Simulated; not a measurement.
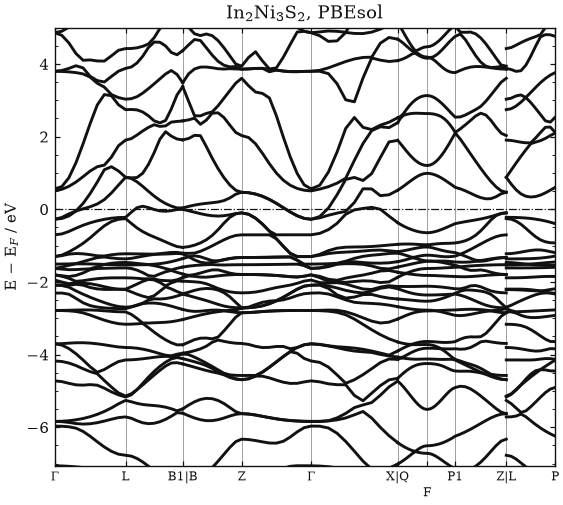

Band structure. Energies are counted from the Fermi level.

### Which Bravais lattice do the labels of the path belong to?

A rhombohedral lattice: the path Γ–L–B1|B–Z–Γ–X|Q–F–P1–Z|L–P runs through the special points of its Brillouin zone.

This input was run:

```yaml
crystal:
  lattice:
    - [2.6888421947, 1.5524037649, 4.4940345138]
    - [-2.6888421947, 1.5524037649, 4.4940345138]
    - [0.0, -3.1048075298, 4.4940345138]
  atoms:
    - { symbol: In, position: [0.0, 0.0, 0.0] }
    - { symbol: In, position: [0.5, 0.5, 0.5] }
    - { symbol: Ni, position: [0.0, 0.0, 0.5], spin: 1.0 }
    - { symbol: Ni, position: [0.0, 0.5, 0.0], spin: 1.0 }
    - { symbol: Ni, position: [0.5, 0.0, 0.0], spin: 1.0 }
    - { symbol: S, position: [0.27691919, 0.27691919, 0.27691919] }
    - { symbol: S, position: [0.72308081, 0.72308081, 0.72308081] }
hamiltonian:
  xc: pbesol
  pseudopotentials: { kind: paw }
magnetization:
  spin_polarized: true
kpoints:
  mp_grid: { grid: [6, 6, 6] }
  band_path:
    path:
      - [[0.0, 0.0, 0.0], [0.5, 0.0, 0.0], [0.5, 0.2462176054, -0.2462176054]]
      - [[0.7537823946, 0.5, 0.2462176054], [0.5, 0.5, 0.5], [0.0, 0.0, 0.0], [0.3731088027, 0.0, -0.3731088027]]
      - [[0.6268911973, 0.3731088027, 0.0], [0.5, 0.5, 0.0], [0.6268911973, 0.6268911973, 0.2462176054], [0.5, 0.5, 0.5]]
      - [[0.5, 0.0, 0.0], [0.7537823946, 0.3731088027, 0.3731088027]]
    npoints: 10
scf:
  occupations: { method: fermi_dirac, width: 0.05 }
  n_extra_bands: 17
output:
  forces: true
  stress: true
  eigenvalues: true
  fatbands: true
```

System: In2Ni3S2, space group R-3m (No. 166), 7 atoms in the primitive cell.

PBEsol, built-in PAW, collinear spin, ferromagnetic start that ends with little or no moment, no spin-orbit coupling, 6×6×6 k mesh, 420 eV cutoff, Fermi-Dirac smearing of 0.05 eV.

### Does this material conduct, going by its bands?

A metal: bands cross the Fermi level along this path.

### Which levels at L lie nearest to the Fermi level?

At L the nearest levels lie 0.22 eV below and 0.88 eV above the Fermi level.

### By band count a gap could open at this filling. What closes it?

The last band that the electron count would fill rises to 0.08 eV above the Fermi level between L and B1, leaving holes there, and the next band dips to 0.28 eV below it at Γ, holding electrons: an overlap of 0.36 eV.

Spin-orbit coupling is left out, which matters for In. The PAW data sets were made with another functional. The cell is a database's computed one. Bands are joined in order of energy, so crossings between the computed points show as kinks or gaps. In reduced coordinates of the cell that was run, L is (0.5, 0, 0), B1 is (0.5, 0.246, −0.246), B is (0.754, 0.5, 0.246), Z is (0.5, 0.5, 0.5), X is (0.373, 0, −0.373), Q is (0.627, 0.373, 0), F is (0.5, 0.5, 0), P1 is (0.627, 0.627, 0.246) and P is (0.754, 0.373, 0.373).

Cost: the PBEsol band structure behind this (7 atoms in its input) took 29 s on 4 threads of Arm Neoverse V2, with a peak memory of 0.88 GiB. Launch command: `dft run input.yaml --threads 4 --pin off --max-ram 11264MiB --backend cpu --events-out ev --progress --plain --runs-dir out`. The host was shared with other jobs. The program was a development build.
